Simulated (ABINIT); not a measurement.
# RbBr (Pm-3m): G0W0 in ABINIT against the screening cutoff in the self-energy, part 2 of 2

Aim: move the screening cutoff in the self-energy of a G0W0 run on RbBr (Pm-3m) over a wide range.

ABINIT 10.8.3; LDA and many-body steps on it, plane waves. Known limits of the many-body steps: not at the basis limit; no spin-orbit coupling; coarse k mesh.

So far. Step 2 (Screening, 4×4×4 mesh, 122 bands, screening to 176.9 eV): Local fields lower ε∞ by 16 %. On a Γ-centred mesh this coarse the value itself is usually too large, while a short band sum pulls it down. Step 5 (2.3 Ha): The gap on the mesh goes from 3.67 eV to 6.12 eV, a correction of +2.45 eV.

## (6) 3.2 Ha

Level of this step: G0W0 on LDA, plane waves, norm-conserving pseudopotentials (ABINIT).

The input, run.abi:

```
acell 3*1.0 Angstrom
rprim 
  4.126077300000 0.000000000000 0.000000000000
  0.000000000000 4.126077300000 0.000000000000
  0.000000000000 0.000000000000 4.126077300000
ntypat 2
znucl 37 35
natom 2
typat 1 2
xred 
  0.000000000000 0.000000000000 0.000000000000
  0.500000000000 0.500000000000 0.500000000000
pp_dirpath "pseudos"
pseudos "Rb.upf, Br.upf"
ecut 18
ngkpt 4 4 4
nshiftk 1
shiftk 0 0 0
kptopt 1
chksymbreak 0
istwfk *1
occopt 1
irdwfk 1
optdriver 4
nband 122
gwcalctyp 0
ecutsigx 18
symsigma 1
nkptgw 2
kptgw 
  0.5000000000 0.5000000000 0.0000000000
  0.0000000000 0.0000000000 0.0000000000
bdgw 
  6 10
  6 11
ecuteps 3.2
irdscr 1
ppmodel 1
indata_prefix "in"
outdata_prefix "out"
tmpdata_prefix "tmp"
```

On the command line:

```sh
$ OMP_NUM_THREADS=1 mpirun -n 4 abinit run.abi > log
```

The log of the run:

```text
.Version 10.8.3 of ABINIT. v10.8.2 released Aug 2026.

 Symmetries : space group Pm -3 m (#221); Bravais cP (primitive cubic)
[... echo of the input left out ...]
== DATASET  1 ==================================================================
-   mpi_nproc: 4, omp_nthreads: 1 (-1 if OMP is not activated)

--- !DatasetInfo
iteration_state: {dtset: 1, }
dimensions: {natom: 2, nkpt: 10, mband: 122, nsppol: 1, nspinor: 1, nspden: 1, mpw: 1750, }
cutoff_energies: {ecut:  18.0, pawecutdg:  -1.0, }
[...]
Band     E0 <VxcDFT>   SigX SigC(E0)      Z dSigC/dE  Sig(E)    E-E0       E
[...]
10   5.256  -7.801  -3.306  -3.098   0.855  -0.170  -6.607   1.194   6.450
       11   5.256  -7.801  -3.306  -3.098   0.855  -0.170  -6.607   1.194   6.450

== END DATASET(S) ==============================================================
================================================================================

 -outvars: echo values of variables after computation  --------
           etotal      0.0000000000E+00
            nband         122
             nkpt          10
          spgroup         221
 [... the other variables as echoed above ...]

 Calculation completed.
```

Run time: 5.4 s. Hardware: 4 MPI ranks of Arm Neoverse V2, shared host; peak memory 0.48 GiB; 21 s of CPU time.

Numbers from this step:

```yaml
g0w0_gap_on_the_points_computed: 6.196 eV
starting_gap_on_the_mesh: 3.673 eV
k_of_the_valence_top: 0.5, 0.5, 0
k_of_the_conduction_bottom: 0, 0, 0
least_direct_g0w0_gap_on_the_computed_points: 6.368 eV
```

Against the run before, the gap moves by +0.072 eV.

## (7) 4.9 Ha

Changes to run.abi since step 6:

```diff
@@ -35,3 +35,3 @@
   6 11
-ecuteps 3.2
+ecuteps 4.9
 irdscr 1
```

The log of the run:

```text
.Version 10.8.3 of ABINIT. v10.8.2 released Aug 2026.

 Symmetries : space group Pm -3 m (#221); Bravais cP (primitive cubic)
[... echo of the input left out ...]
== DATASET  1 ==================================================================
-   mpi_nproc: 4, omp_nthreads: 1 (-1 if OMP is not activated)

--- !DatasetInfo
iteration_state: {dtset: 1, }
dimensions: {natom: 2, nkpt: 10, mband: 122, nsppol: 1, nspinor: 1, nspden: 1, mpw: 1750, }
cutoff_energies: {ecut:  18.0, pawecutdg:  -1.0, }
[...]
Band     E0 <VxcDFT>   SigX SigC(E0)      Z dSigC/dE  Sig(E)    E-E0       E
[...]
10   5.256  -7.801  -3.306  -3.089   0.855  -0.170  -6.599   1.201   6.458
       11   5.256  -7.801  -3.306  -3.089   0.855  -0.170  -6.599   1.201   6.458

== END DATASET(S) ==============================================================
================================================================================

 -outvars: echo values of variables after computation  --------
           etotal      0.0000000000E+00
            nband         122
             nkpt          10
          spgroup         221
 [... the other variables as echoed above ...]

 Calculation completed.
```

Wall time 14 s (4 MPI ranks); peak memory 0.74 GiB; 54 s of CPU time.

Numbers from this step:

```
G0W0 gap on the points computed              : 6.269 eV
starting gap on the mesh                     : 3.673 eV
k of the valence top                         : 0.5, 0.5, 0
k of the conduction bottom                   : 0, 0, 0
least direct G0W0 gap on the computed points : 6.438 eV
```

Against the run before, the gap moves by +0.073 eV.

## (8) 6.5 Ha

Changes to run.abi since step 7:

```diff
@@ -35,3 +35,3 @@
   6 11
-ecuteps 4.9
+ecuteps 6.5
 irdscr 1
```

The log of the run:

```text
.Version 10.8.3 of ABINIT. v10.8.2 released Aug 2026.

 Symmetries : space group Pm -3 m (#221); Bravais cP (primitive cubic)
[... echo of the input left out ...]
== DATASET  1 ==================================================================
-   mpi_nproc: 4, omp_nthreads: 1 (-1 if OMP is not activated)

--- !DatasetInfo
iteration_state: {dtset: 1, }
dimensions: {natom: 2, nkpt: 10, mband: 122, nsppol: 1, nspinor: 1, nspden: 1, mpw: 1750, }
cutoff_energies: {ecut:  18.0, pawecutdg:  -1.0, }
[...]
Band     E0 <VxcDFT>   SigX SigC(E0)      Z dSigC/dE  Sig(E)    E-E0       E
[...]
10   5.256  -7.801  -3.306  -3.087   0.854  -0.170  -6.598   1.203   6.459
       11   5.256  -7.801  -3.306  -3.087   0.854  -0.170  -6.598   1.203   6.459

== END DATASET(S) ==============================================================
================================================================================

 -outvars: echo values of variables after computation  --------
           etotal      0.0000000000E+00
            nband         122
             nkpt          10
          spgroup         221
 [... the other variables as echoed above ...]

 Calculation completed.
```

Wall time 29 s (4 MPI ranks); peak memory 0.96 GiB; 1.9 min of CPU time.

This step gave:

```yaml
g0w0_gap_on_the_points_computed: 6.28 eV
starting_gap_on_the_mesh: 3.673 eV
k_of_the_valence_top: 0.5, 0.5, 0
k_of_the_conduction_bottom: 0, 0, 0
least_direct_g0w0_gap_on_the_computed_points: 6.449 eV
```

Against the run before, the gap moves by +0.011 eV.

## (9) Side by side

Times are wall times on 4 MPI ranks of Arm Neoverse V2, shared host, good to a factor of about two. A run's time includes the screening step that it read.

```
   run   mesh  bands  screening cutoff (eV)  DFT gap (eV)  gap on the mesh (eV)  direct (eV)  ε∞ used  time
0.7 Ha  4×4×4    122                     19         3.673                 6.109        6.291     2.87  37 s
1.3 Ha  4×4×4    122                   35.4         3.673                 6.003        6.188     2.87  37 s
2.3 Ha  4×4×4    122                   62.6         3.673                 6.124        6.300     2.87  38 s
3.2 Ha  4×4×4    122                   87.1         3.673                 6.196        6.368     2.87  40 s
4.9 Ha  4×4×4    122                  133.3         3.673                 6.269        6.438     2.87  48 s
6.5 Ha  4×4×4    122                  176.9         3.673                 6.280        6.449     2.87  64 s
```

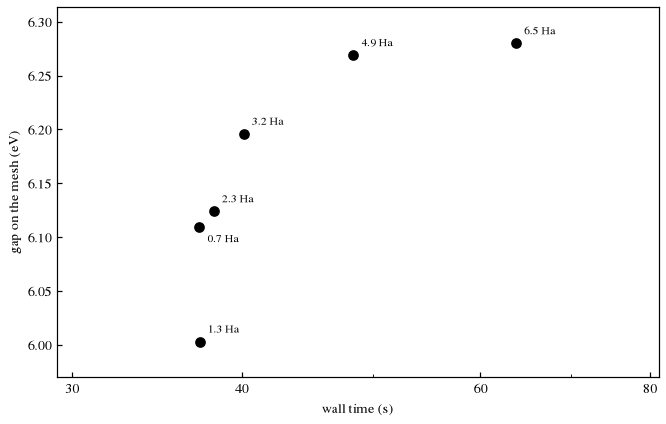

Result against wall time.

## (10) Outcome

- 0.7 Ha: 6.109 eV
- 1.3 Ha: 6.003 eV
- 2.3 Ha: 6.124 eV
- 3.2 Ha: 6.196 eV
- 4.9 Ha: 6.269 eV
- 6.5 Ha: 6.280 eV
- known limits: not at the basis limit; no spin-orbit coupling; coarse k mesh

What this shows: The setting moved: screening cutoff in the self-energy. From 0.7 Ha to 6.5 Ha the gap moves by +0.17 eV, not steadily: it passes through 6.00 eV. The last step still moves it by +0.011 eV. Bands and screening cutoff are coupled, so a series along one setting does not show full convergence. Bands and cutoff are finite, so the gap is not at the basis limit. The miss can reach some tenths of an eV and take either sign; the mesh is an error of its own. In the G0W0 runs levels were corrected at 2 k points alone, so a gap called «on the mesh» is the least over those, and an edge elsewhere would be missed. The 4×4×4 mesh is coarse for this cell, which bears on the long-range parts of exchange and screening. The many-body steps are scalar-relativistic: spin-orbit coupling is not in them.

[Paths, hosts, dates, memory and timing lines, banners, echoed tables and standing remarks are left out of the program output.]

[Logs are printed without paths, hosts, clocks, repeated set-up lines and the standing remarks that a program may print on its own settings, such as how far it seeks lower states.]

[Runs of the session that timed out or met a known fault of the program may be left out.]

[Hosts, paths, dates, database ids (printed as entryN), source tags and the programs' standing remarks are cut or masked in the printed files.]

[G0W0 gaps are taken among the corrected bands and points alone; a level outside them can change the order at an edge.]

[Where the unnamed code stands beside ABINIT at settings called matched, ABINIT's density can come from a denser mesh and the files from another edition; pairs whose starting gaps differed by over 0.03 eV were left out, so agreement reads better than it is.]
